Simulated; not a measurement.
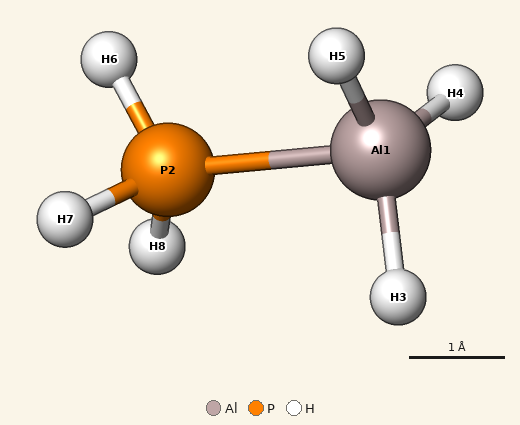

**Figure 1.** The input geometry (ball-and-stick view, seen at a tilt; atoms are numbered from 1 in the order of the input). Sticks mark near contacts. Bond lengths as drawn: Al–H 1.60 Å, Al–P 2.51 Å and H–P 1.41 Å.

# Molecular dynamics, with input and output: AlPH6 (part 1 of 2)

System: AlPH6.
Method: UKS r2SCAN/6-31G*.

The geometry comes from this level: PBE0-D4/def2-TZVP. Figures and captions count atoms from 1; the log counts them from 0 in places.

## Input file
```yaml
crystal:
  periodic: [false, false, false]
  atoms:
    - {symbol: Al, position_ang: [-0.472059, 0.166915, -1.354480]}
    - {symbol: P, position_ang: [0.371450, -0.137046, 0.994620]}
    - {symbol: H, position_ang: [0.029996, -1.240687, -1.920089]}
    - {symbol: H, position_ang: [-2.016434, 0.334663, -0.979965]}
    - {symbol: H, position_ang: [0.379780, 1.475822, -1.692949]}
    - {symbol: H, position_ang: [0.167186, 0.896877, 1.930472]}
    - {symbol: H, position_ang: [1.750255, -0.340237, 1.204815]}
    - {symbol: H, position_ang: [-0.118074, -1.213406, 1.761674]}
basis:
  gaussian: {orbitals: "6-31G*"}
magnetization: {spin_polarized: true, initial_magnetization: 0}
hamiltonian: {xc: {name: r2SCAN}}
md: {timestep: 1 fs, n_steps: 50, ensemble: nvt_nose_hoover, temperature: 700, initial_velocities: maxwell_boltzmann, seed: 214}
```

Run as:
```bash
dft run in.yaml --threads 4 --pin off --events-out ev --progress --plain --max-ram 10444MiB
```

## Log
```
Functional definition: r2SCAN
  name "r2SCAN"
  cite "Furness, Kaplan, Ning, Perdew & Sun, J. Phys. Chem. Lett. 11, 8208 (2020) doi:10.1021/acs.jpclett.0c02405"
  cite "Furness, Kaplan, Ning, Perdew & Sun, J. Phys. Chem. Lett. 11, 9248 (2020) doi:10.1021/acs.jpclett.0c03077"
  parent r2scan
  parameter k0 = 0.174
  parameter k1 = 0.065
  parameter a1 = 4.9479
  exchange = r2scan_x(k0 = k0, k1 = k1, a1 = a1)
  correlation = r2scan_c
550 factors; integrals over basis functions are off by at most 7.3e-4 eV
mean field evaluation 1: about -15979.3312 eV, gradient 8.6e0 eV
mean field evaluation 2: about -15979.9048 eV, gradient 4.0e0 eV
mean field evaluation 4: about -15980.0657 eV, gradient 1.9e-1 eV
mean field evaluation 8: about -15980.0606 eV, gradient 1.1e-3 eV
mean field -15980.06062288 eV, -587.2563962168 hartree, gradient 2.1e-5 eV, S^2 0.000000; 0 other end points of the search recorded, 0 dependent functions left out
the calculation of the forces begins
reference -15980.06063936 eV, -587.2563968224 hartree; 17, 17 occupied and 33, 33 virtual orbitals, 550 factors
md step     0: t =     0.00 fs  T =   700.0 K  F+E_penalty+E_count = -15980.06062288 eV  E_kin = 0.542892 eV  conserved = -15979.51773089 eV  (23 SCF iters)
these checks for a lower state are left out or cut short: starts, cluster_reference, orbital_swaps, neighbouring_geometries, increment
550 factors; integrals over basis functions are off by at most 7.4e-4 eV
mean field evaluation 16: about -15979.9999 eV, gradient 1.8e-5 eV
mean field -15979.99993035 eV, -587.2541658075 hartree, gradient 5.0e-6 eV, S^2 0.000000; 0 other end points of the search recorded, 0 dependent functions left out
the calculation of the forces begins
reference -15979.99994686 eV, -587.2541664141 hartree; 17, 17 occupied and 33, 33 virtual orbitals, 550 factors
md step     1: t =     1.00 fs  T =   624.4 K  F+E_penalty+E_count = -15979.99993035 eV  E_kin = 0.484276 eV  conserved = -15979.51565518 eV  (26 SCF iters)
[... from here on the SCF iterations and repeated set-up lines of each step are left out, up to the last step ...]
md step     2: t =     2.00 fs  T =   459.5 K  F+E_penalty+E_count = -15979.86481434 eV  E_kin = 0.356403 eV  conserved = -15979.50842331 eV  (27 SCF iters)
md step     3: t =     3.00 fs  T =   335.4 K  F+E_penalty+E_count = -15979.76383914 eV  E_kin = 0.260136 eV  conserved = -15979.50374353 eV  (28 SCF iters)
md step     4: t =     4.00 fs  T =   332.5 K  F+E_penalty+E_count = -15979.76492612 eV  E_kin = 0.257909 eV  conserved = -15979.50710737 eV  (28 SCF iters)
md step     5: t =     5.00 fs  T =   399.3 K  F+E_penalty+E_count = -15979.82178733 eV  E_kin = 0.309691 eV  conserved = -15979.51227188 eV  (28 SCF iters)
md step     6: t =     6.00 fs  T =   441.2 K  F+E_penalty+E_count = -15979.85526405 eV  E_kin = 0.342165 eV  conserved = -15979.51340018 eV  (28 SCF iters)
md step     7: t =     7.00 fs  T =   424.4 K  F+E_penalty+E_count = -15979.84022740 eV  E_kin = 0.329144 eV  conserved = -15979.51153933 eV  (28 SCF iters)
md step     8: t =     8.00 fs  T =   374.6 K  F+E_penalty+E_count = -15979.79928832 eV  E_kin = 0.290545 eV  conserved = -15979.50936622 eV  (28 SCF iters)
md step     9: t =     9.00 fs  T =   331.4 K  F+E_penalty+E_count = -15979.76438403 eV  E_kin = 0.256986 eV  conserved = -15979.50819408 eV  (27 SCF iters)
md step    10: t =    10.00 fs  T =   318.6 K  F+E_penalty+E_count = -15979.75433210 eV  E_kin = 0.247069 eV  conserved = -15979.50824543 eV  (26 SCF iters)
md step    11: t =    11.00 fs  T =   336.9 K  F+E_penalty+E_count = -15979.76942038 eV  E_kin = 0.261308 eV  conserved = -15979.50930953 eV  (26 SCF iters)
md step    12: t =    12.00 fs  T =   366.8 K  F+E_penalty+E_count = -15979.79406651 eV  E_kin = 0.284504 eV  conserved = -15979.51102031 eV  (26 SCF iters)
md step    13: t =    13.00 fs  T =   377.2 K  F+E_penalty+E_count = -15979.80337901 eV  E_kin = 0.292505 eV  conserved = -15979.51263428 eV  (27 SCF iters)
md step    14: t =    14.00 fs  T =   343.5 K  F+E_penalty+E_count = -15979.77677054 eV  E_kin = 0.266437 eV  conserved = -15979.51241355 eV  (26 SCF iters)
md step    15: t =    15.00 fs  T =   280.9 K  F+E_penalty+E_count = -15979.72435945 eV  E_kin = 0.217875 eV  conserved = -15979.50886636 eV  (26 SCF iters)
md step    16: t =    16.00 fs  T =   256.6 K  F+E_penalty+E_count = -15979.70193714 eV  E_kin = 0.199026 eV  conserved = -15979.50557790 eV  (26 SCF iters)
md step    17: t =    17.00 fs  T =   321.1 K  F+E_penalty+E_count = -15979.75461313 eV  E_kin = 0.249031 eV  conserved = -15979.50858410 eV  (26 SCF iters)
md step    18: t =    18.00 fs  T =   421.3 K  F+E_penalty+E_count = -15979.83787112 eV  E_kin = 0.326768 eV  conserved = -15979.51456768 eV  (26 SCF iters)
md step    19: t =    19.00 fs  T =   451.8 K  F+E_penalty+E_count = -15979.86249048 eV  E_kin = 0.350400 eV  conserved = -15979.51612756 eV  (27 SCF iters)
md step    20: t =    20.00 fs  T =   373.5 K  F+E_penalty+E_count = -15979.79798134 eV  E_kin = 0.289691 eV  conserved = -15979.51289266 eV  (27 SCF iters)
md step    21: t =    21.00 fs  T =   235.9 K  F+E_penalty+E_count = -15979.68641194 eV  E_kin = 0.182955 eV  conserved = -15979.50849888 eV  (27 SCF iters)
md step    22: t =    22.00 fs  T =   119.2 K  F+E_penalty+E_count = -15979.59262616 eV  E_kin = 0.092421 eV  conserved = -15979.50552015 eV  (27 SCF iters)
md step    23: t =    23.00 fs  T =    82.1 K  F+E_penalty+E_count = -15979.56294229 eV  E_kin = 0.063647 eV  conserved = -15979.50477916 eV  (23 SCF iters)
md step    24: t =    24.00 fs  T =   140.6 K  F+E_penalty+E_count = -15979.60951433 eV  E_kin = 0.109047 eV  conserved = -15979.50615503 eV  (23 SCF iters)
md step    25: t =    25.00 fs  T =   267.7 K  F+E_penalty+E_count = -15979.71073480 eV  E_kin = 0.207621 eV  conserved = -15979.50920130 eV  (26 SCF iters)
md step    26: t =    26.00 fs  T =   403.0 K  F+E_penalty+E_count = -15979.81883741 eV  E_kin = 0.312521 eV  conserved = -15979.51309134 eV  (27 SCF iters)
md step    27: t =    27.00 fs  T =   473.4 K  F+E_penalty+E_count = -15979.87538987 eV  E_kin = 0.367183 eV  conserved = -15979.51591072 eV  (27 SCF iters)
md step    28: t =    28.00 fs  T =   434.9 K  F+E_penalty+E_count = -15979.84320644 eV  E_kin = 0.337275 eV  conserved = -15979.51462506 eV  (27 SCF iters)
md step    29: t =    29.00 fs  T =   322.7 K  F+E_penalty+E_count = -15979.74942618 eV  E_kin = 0.250243 eV  conserved = -15979.50872568 eV  (27 SCF iters)
md step    30: t =    30.00 fs  T =   244.4 K  F+E_penalty+E_count = -15979.68409931 eV  E_kin = 0.189583 eV  conserved = -15979.50472023 eV  (26 SCF iters)
md step    31: t =    31.00 fs  T =   269.4 K  F+E_penalty+E_count = -15979.70584113 eV  E_kin = 0.208940 eV  conserved = -15979.50773110 eV  (26 SCF iters)
md step    32: t =    32.00 fs  T =   352.0 K  F+E_penalty+E_count = -15979.77364448 eV  E_kin = 0.272998 eV  conserved = -15979.51226696 eV  (27 SCF iters)
md step    33: t =    33.00 fs  T =   408.7 K  F+E_penalty+E_count = -15979.81765434 eV  E_kin = 0.316984 eV  conserved = -15979.51328869 eV  (26 SCF iters)
md step    34: t =    34.00 fs  T =   407.6 K  F+E_penalty+E_count = -15979.81436361 eV  E_kin = 0.316143 eV  conserved = -15979.51194104 eV  (28 SCF iters)
md step    35: t =    35.00 fs  T =   365.6 K  F+E_penalty+E_count = -15979.77893283 eV  E_kin = 0.283559 eV  conserved = -15979.51016505 eV  (28 SCF iters)
md step    36: t =    36.00 fs  T =   314.9 K  F+E_penalty+E_count = -15979.73707628 eV  E_kin = 0.244222 eV  conserved = -15979.50861662 eV  (28 SCF iters)
md step    37: t =    37.00 fs  T =   285.0 K  F+E_penalty+E_count = -15979.71206094 eV  E_kin = 0.221037 eV  conserved = -15979.50767033 eV  (26 SCF iters)
md step    38: t =    38.00 fs  T =   292.8 K  F+E_penalty+E_count = -15979.71745878 eV  E_kin = 0.227117 eV  conserved = -15979.50786869 eV  (27 SCF iters)
md step    39: t =    39.00 fs  T =   332.3 K  F+E_penalty+E_count = -15979.74881785 eV  E_kin = 0.257708 eV  conserved = -15979.50962137 eV  (28 SCF iters)
md step    40: t =    40.00 fs  T =   369.8 K  F+E_penalty+E_count = -15979.77935186 eV  E_kin = 0.286800 eV  conserved = -15979.51220017 eV  (28 SCF iters)
md step    41: t =    41.00 fs  T =   363.1 K  F+E_penalty+E_count = -15979.77373102 eV  E_kin = 0.281643 eV  conserved = -15979.51295523 eV  (28 SCF iters)
md step    42: t =    42.00 fs  T =   310.8 K  F+E_penalty+E_count = -15979.72824718 eV  E_kin = 0.241028 eV  conserved = -15979.50923431 eV  (27 SCF iters)
md step    43: t =    43.00 fs  T =   285.0 K  F+E_penalty+E_count = -15979.70252498 eV  E_kin = 0.221051 eV  conserved = -15979.50453431 eV  (28 SCF iters)
md step    44: t =    44.00 fs  T =   360.8 K  F+E_penalty+E_count = -15979.76238869 eV  E_kin = 0.279808 eV  conserved = -15979.50680697 eV  (27 SCF iters)
md step    45: t =    45.00 fs  T =   498.2 K  F+E_penalty+E_count = -15979.87428263 eV  E_kin = 0.386355 eV  conserved = -15979.51374074 eV  (27 SCF iters)
md step    46: t =    46.00 fs  T =   576.9 K  F+E_penalty+E_count = -15979.93617145 eV  E_kin = 0.447405 eV  conserved = -15979.51659707 eV  (28 SCF iters)
md step    47: t =    47.00 fs  T =   534.4 K  F+E_penalty+E_count = -15979.89850826 eV  E_kin = 0.414487 eV  conserved = -15979.51396153 eV  (28 SCF iters)
md step    48: t =    48.00 fs  T =   408.9 K  F+E_penalty+E_count = -15979.79459811 eV  E_kin = 0.317108 eV  conserved = -15979.50924390 eV  (28 SCF iters)
md step    49: t =    49.00 fs  T =   286.9 K  F+E_penalty+E_count = -15979.69473228 eV  E_kin = 0.222527 eV  conserved = -15979.50532329 eV  (28 SCF iters)
these checks for a lower state are left out or cut short: starts, cluster_reference, orbital_swaps, neighbouring_geometries, increment
550 factors; integrals over basis functions are off by at most 7.5e-4 eV
mean field evaluation 384: about -15979.6639 eV, gradient 4.2e-1 eV
mean field -15979.65955025 eV, -587.2416570694 hartree, gradient 6.9e-6 eV, S^2 0.000000; 0 other end points of the search recorded, 0 dependent functions left out
the calculation of the forces begins
reference -15979.65956660 eV, -587.2416576703 hartree; 17, 17 occupied and 33, 33 virtual orbitals, 550 factors
550 factors; integrals over basis functions are off by at most 7.5e-4 eV
mean field -15979.65955025 eV, -587.2416570694 hartree, gradient 6.9e-6 eV, S^2 0.000000; 1 other end points of the search recorded, 0 dependent functions left out
the calculation of the forces begins
reference -15979.65956660 eV, -587.2416576703 hartree; 17, 17 occupied and 33, 33 virtual orbitals, 550 factors
md step    50: t =    50.00 fs  T =   244.7 K  F+E_penalty+E_count = -15979.65955025 eV  E_kin = 0.189793 eV  conserved = -15979.50394604 eV  (26 SCF iters)
```

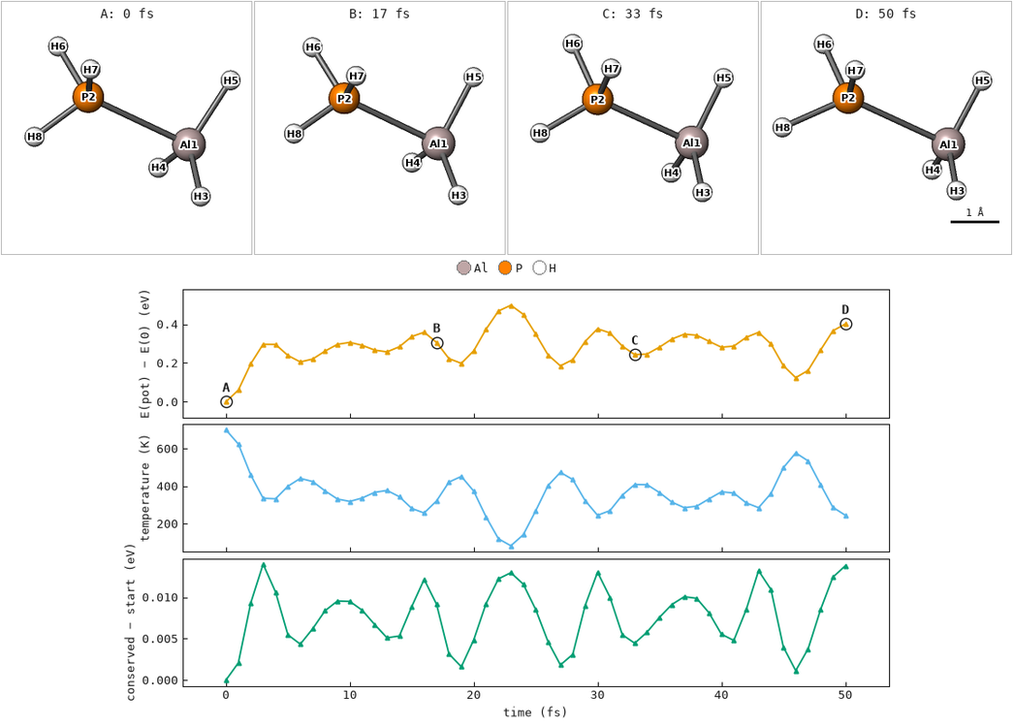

**Figure 2.** Frames of the molecular dynamics (ball-and-stick, seen at a tilt) above the curves, on which the letters mark them. The trajectory kept here has 51 frames over 50 fs. The temperature starts at 700 K, ranges from 82 to 700 K and averages 362 K over the second half. The potential energy ends 0.401 eV above its first value. The conserved quantity stays within 0.014 eV. After an unweighted best fit of the last frame on the first, the root-mean-square displacement is 0.20 Å, and H4 has moved furthest (0.33 Å).

```
Total energy: -15979.65956660 eV, -587.2416576703 hartree
Atom 0 at    -0.476511     0.174039    -1.345943 Å, force    -1.792185    -0.459499     0.250174 eV/Å
Atom 1 at     0.370944    -0.152174     0.984188 Å, force    -1.082979    -0.432331     2.329840 eV/Å
Atom 2 at     0.103612    -1.177463    -1.796247 Å, force     0.231354    -0.864525    -0.451654 eV/Å
Atom 3 at    -2.112100     0.464432    -1.277606 Å, force     0.678596    -0.231931     0.112107 eV/Å
Atom 4 at     0.396802     1.383540    -1.535001 Å, force     0.976350     1.303011    -0.131897 eV/Å
Atom 5 at     0.127200     1.027973     1.829641 Å, force     0.474129    -0.905151    -0.523342 eV/Å
Atom 6 at     1.756079    -0.311641     1.106891 Å, force     0.322810     0.266693    -0.039529 eV/Å
Atom 7 at     0.055828    -1.199659     2.068303 Å, force     0.191923     1.323733    -1.545699 eV/Å
Dipole moment:     0.339370    -0.091001     0.800119 e Å
```

## Trajectory as extended XYZ (Å, eV, eV/Å), 25 of the 51 frames kept, from step=0 to step=50
```
8
Properties=species:S:1:pos:R:3:forces:R:3 step=0 time_fs=0.0 energy=-15980.06062 temperature=700.0
Al   -0.4721    0.1669   -1.3545    0.0134  -0.0049   0.0356
P     0.3715   -0.1370    0.9946   -0.0433   0.0159  -0.1184
H     0.0300   -1.2407   -1.9201    0.0214  -0.0704  -0.0392
H    -2.0164    0.3347   -0.9800   -0.0820   0.0100   0.0090
H     0.3798    1.4758   -1.6929    0.0399   0.0677  -0.0277
H     0.1672    0.8969    1.9305   -0.0014   0.0402   0.0599
H     1.7503   -0.3402    1.2048    0.0649  -0.0106   0.0285
H    -0.1181   -1.2134    1.7617   -0.0129  -0.0479   0.0522
8
Properties=species:S:1:pos:R:3:forces:R:3 step=2 time_fs=2.0 energy=-15979.86481 temperature=459.5
Al   -0.4706    0.1611   -1.3422    1.2115   0.2696  -0.4816
P     0.3647   -0.1358    0.9900    1.2904   1.1352  -2.1499
H     0.0523   -1.2711   -1.9582   -0.1663   0.4096   0.1946
H    -1.9636    0.3615   -0.9728   -0.7344   0.0352   0.1197
H     0.4181    1.5410   -1.6712   -0.3739  -0.6380   0.1046
H     0.1989    0.8702    1.9003   -0.2113   0.8060   0.7578
H     1.7689   -0.3123    1.1400   -0.2898  -0.1169   0.0606
H    -0.1120   -1.1599    1.6811   -0.7263  -1.9007   1.3943
8
Properties=species:S:1:pos:R:3:forces:R:3 step=4 time_fs=4.0 energy=-15979.76493 temperature=332.5
Al   -0.4675    0.1556   -1.3307    1.7021   0.4354  -0.7675
P     0.3594   -0.1332    0.9828    1.3846   1.0570  -2.1444
H     0.0684   -1.2864   -1.9890   -0.2742   0.6576   0.3501
H    -1.9380    0.3897   -0.9613   -1.0072   0.0365   0.1437
H     0.4427    1.5827   -1.6457   -0.5539  -0.9813   0.1483
H     0.2230    0.8723    1.8974   -0.2559   0.7778   0.7812
H     1.7771   -0.2889    1.0776   -0.4442  -0.2272   0.1410
H    -0.1312   -1.1738    1.6501   -0.5513  -1.7558   1.3475
8
Properties=species:S:1:pos:R:3:forces:R:3 step=6 time_fs=6.0 energy=-15979.85526 temperature=441.2
Al   -0.4621    0.1508   -1.3202    1.2748   0.6205  -0.7610
P     0.3557   -0.1293    0.9731    0.2535  -0.0342  -0.3339
H     0.0743   -1.2772   -2.0067   -0.2843   0.6435   0.3917
H    -1.9493    0.4191   -0.9446   -0.6690  -0.0494   0.0286
H     0.4465    1.5875   -1.6147   -0.5344  -1.0052   0.1309
H     0.2376    0.9022    1.9226   -0.1701  -0.0296   0.1009
H     1.7690   -0.2742    1.0206   -0.2737  -0.3109   0.2485
H    -0.1696   -1.2502    1.6678    0.4032   0.1654   0.1943
```

The run behind this (8 atoms in its input) needed 64 s of wall time on 4 threads of Arm Neoverse V1. The host was shared with other jobs. The program was a development build.
